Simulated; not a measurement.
# SiN (quartet): inputs that go wrong

3 inputs are run for SiN (quartet) as typed; the log has to tell whether the result can be used and what must change.

Method: the settings change from run to run; program: unnamed code, Gaussian basis.

12 further runs of the same task are left out: 1 for a known fault of the program, 3 that didn't finish, 8 set aside as unsound or not needed.

### Step 1. The geometry

The geometry is a PBE0/def2-TZVP stationary point (not a proven minimum) of the parent state, kept for this charge and spin.

2 atoms, charge 0, spin multiplicity 4.

Atoms are counted from 1 here; the program's logs count them from 0.

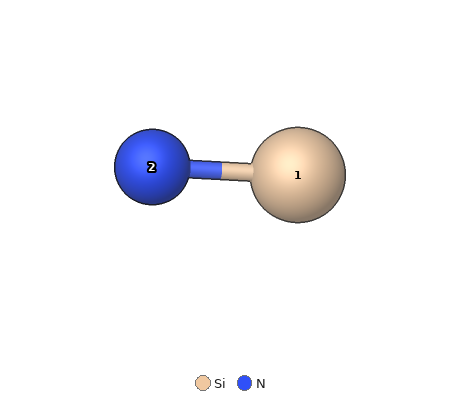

The structure; silicon light orange, nitrogen blue; atoms are numbered from 1 in the order of the file.

### Step 2. Try 1

in.yaml

```yaml
crystal:
  periodic: [false, false, false]
  atoms:
    - {symbol: Si, position_ang: [0.000000, 0.000000, 0.000000]}
    - {symbol: N, position_ang: [0.000000, 0.000000, 1.563809]}
basis:
  gaussian: {orbitals: def2-mTZVP}
magnetization: {spin_polarized: false, initial_magnetization: 3}
correlation: {active_space: {window: {electrons: 5, orbitals: 5}, states: [{multiplicity: 4, irrep: 12, weights: [1]}]}}
accuracy: high
```

Launch:

```console
$ dft run in.yaml --threads 1 --pin off --events-out ev --progress --plain --max-ram 2393MiB
```

What it wrote:

```text
Functional definition: HF
  name "HF"
  cite "Fock, Z. Phys. 61, 126 (1930) doi:10.1007/BF01340294"
  parent pbe
  exchange = exact_x
  correlation = 0
639 factors; integrals over basis functions are off by at most 3.6e-9 eV
mean field evaluation 1: about -9336.8464 eV, gradient 1.7e1 eV
mean field evaluation 2: about -9336.8505 eV, gradient 1.7e1 eV
mean field evaluation 4: about -9338.0215 eV, gradient 2.9e0 eV
mean field evaluation 8: about -9338.3563 eV, gradient 7.5e-1 eV
mean field evaluation 16: about -9338.3603 eV, gradient 1.8e-4 eV
mean field evaluation 32: about -9338.3603 eV, gradient 7.8e-8 eV
mean field evaluation 64: about -9336.8464 eV, gradient 1.7e1 eV
mean field evaluation 96: about -9338.8217 eV, gradient 1.5e-8 eV
mean field evaluation 128: about -9338.6932 eV, gradient 1.6e0 eV
mean field evaluation 160: about -9338.8217 eV, gradient 1.1e-4 eV
mean field evaluation 192: about -9338.3620 eV, gradient 2.8e-2 eV
mean field evaluation 224: about -9336.1737 eV, gradient 1.3e0 eV
mean field evaluation 256: about -9339.0100 eV, gradient 6.8e-1 eV
mean field evaluation 288: about -9338.8217 eV, gradient 8.9e-9 eV
mean field evaluation 320: about -9338.1234 eV, gradient 1.4e0 eV
mean field evaluation 352: about -9338.3603 eV, gradient 6.7e-8 eV
mean field -9339.02619760 eV, -343.2028825424 hartree, gradient 1.8e-8 eV, S^2 3.750000; 19 other end points of the search recorded, 0 dependent functions left out
reference -9339.02619760 eV, -343.2028825424 hartree; 12, 9 occupied and 29, 32 virtual orbitals, 639 factors
Error: the irrep 12 is not accepted for these orbitals, which take A1, B1, B2, A2, or 1 to 4
```

Wall time 2.2 s (1 thread of Arm Neoverse V1, shared host).

What is wrong: The run stopped with an error. The symmetry label isn't in the molecule's group. Cure: name an irrep that the log lists.

### Step 3. Try 2

in.yaml

```yaml
crystal:
  periodic: [false, false, false]
  atoms:
    - {symbol: Si, position_ang: [0.000000, 0.000000, 0.000000]}
    - {symbol: N, position_ang: [0.000000, 0.000000, 1.563809]}
basis:
  gaussian: {orbitals: "6-31G*"}
magnetization: {spin_polarized: false, initial_magnetization: 3}
correlation: {method: sc_nevpt2, electrons: outside_noble_gas, active_space: {window: {electrons: 2, orbitals: 200}}}
accuracy: high
```

Launched as before.

What it wrote:

```text
Functional definition: HF
  name "HF"
  cite "Fock, Z. Phys. 61, 126 (1930) doi:10.1007/BF01340294"
  parent pbe
  exchange = exact_x
  correlation = 0
594 factors; integrals over basis functions are off by at most 3.2e-9 eV
mean field evaluation 1: about -9335.9306 eV, gradient 1.5e1 eV
mean field evaluation 2: about -9335.9699 eV, gradient 1.5e1 eV
mean field evaluation 4: about -9336.9845 eV, gradient 2.4e0 eV
mean field evaluation 8: about -9337.2918 eV, gradient 4.1e-1 eV
mean field evaluation 16: about -9337.2951 eV, gradient 1.0e-2 eV
mean field evaluation 32: about -9337.2951 eV, gradient 7.4e-8 eV
mean field evaluation 64: about -9337.9762 eV, gradient 3.2e-8 eV
mean field evaluation 96: about -9337.7785 eV, gradient 8.3e-5 eV
mean field evaluation 128: about -9337.0199 eV, gradient 7.0e0 eV
mean field evaluation 160: about -9337.7785 eV, gradient 1.6e-6 eV
mean field evaluation 192: about -9337.9762 eV, gradient 2.8e-6 eV
mean field evaluation 224: about -9337.2951 eV, gradient 1.4e-8 eV
mean field evaluation 256: about -9337.9368 eV, gradient 5.9e-1 eV
mean field evaluation 288: about -9335.8572 eV, gradient 1.6e1 eV
mean field evaluation 320: about -9337.9744 eV, gradient 1.9e-1 eV
mean field evaluation 352: about -9337.1568 eV, gradient 3.4e0 eV
mean field evaluation 384: about -9337.7785 eV, gradient 3.4e-4 eV
mean field evaluation 416: about -9337.7785 eV, gradient 1.9e-3 eV
mean field -9337.97621071 eV, -343.1642962358 hartree, gradient 1.5e-8 eV, S^2 3.750000; 19 other end points of the search recorded, 0 dependent functions left out
reference -9337.97621071 eV, -343.1642962358 hartree; 12, 9 occupied and 22, 25 virtual orbitals, 594 factors
Error: 2 electrons in 200 orbitals form no window around the highest filled level of the reference
```

Wall time 1.8 s (1 thread of Arm Neoverse V1, shared host).

What is wrong: The run stopped with an error. The active window can't be built from these electrons and orbitals. To mend it, choose counts that fit the spin, the electrons and the basis.

### Step 4. Try 3

in.yaml

```yaml
crystal:
  periodic: [false, false, false]
  atoms:
    - {symbol: Si, position_ang: [0.050000, 0.300000, 1.613809]}
    - {symbol: N, position_ang: [0.000000, 0.000000, 1.563809]}
basis:
  gaussian: {orbitals: 6-31G}
magnetization: {spin_polarized: false, initial_magnetization: 3}
correlation: {active_space: {window: {electrons: 3, orbitals: 10}}}
```

Launched as before.

What it wrote:

```text
Functional definition: HF
  name "HF"
  cite "Fock, Z. Phys. 61, 126 (1930) doi:10.1007/BF01340294"
  parent pbe
  exchange = exact_x
  correlation = 0
281 factors; integrals over basis functions are off by at most 2.3e-5 eV
mean field evaluation 1: about -8240.9423 eV, gradient 3.7e1 eV
mean field evaluation 2: about -8241.2360 eV, gradient 3.6e1 eV
mean field evaluation 4: about -8243.5147 eV, gradient 2.6e0 eV
mean field evaluation 8: about -8243.5307 eV, gradient 6.8e-7 eV
a density is far from that of the atoms, so the factors are made again for it
319 factors; integrals over basis functions are off by at most 5.4e-6 eV
mean field evaluation 16: about -8243.5155 eV, gradient 2.6e0 eV
mean field -8243.53151087 eV, -302.9441953583 hartree, gradient 2.0e-6 eV, S^2 3.750000; 1 other end points of the search recorded, 0 dependent functions left out
reference -8243.53151087 eV, -302.9441953583 hartree; 12, 9 occupied and 10, 13 virtual orbitals, 319 factors
state -8243.61543886 eV, -302.9472796547 hartree
Total energy: -8243.61543886 eV, -302.9472796547 hartree
```

Run time: 1.2 s. Hardware: 1 thread of Arm Neoverse V1, shared host.

What is wrong: The run converged, which proves nothing about the input. One atom lies on top of another. The shortest distance is 0.31 Å, against 1.56 Å in the geometry of step 1. Its energy belongs to another geometry. Fix: restore its position.

### Step 5. How the runs ended

```csv
try,level,ended,cause,time
1,"CASSCF(5,5)/def2-mTZVP",stopped by an error,the symmetry label isn't in the molecule's group,2.2 s
2,"NEVPT2(2,200)/6-31G*",stopped by an error,the active window can't be built from these electrons and orbitals,1.8 s
3,"CASSCF(3,10)/6-31G",converged,one atom lies on top of another,1.2 s
```

2 stopped by an error, 1 converged. The input that converges on a wrong geometry or spin is the dangerous one: no error points at it, so geometry and ⟨S²⟩ have to be checked.
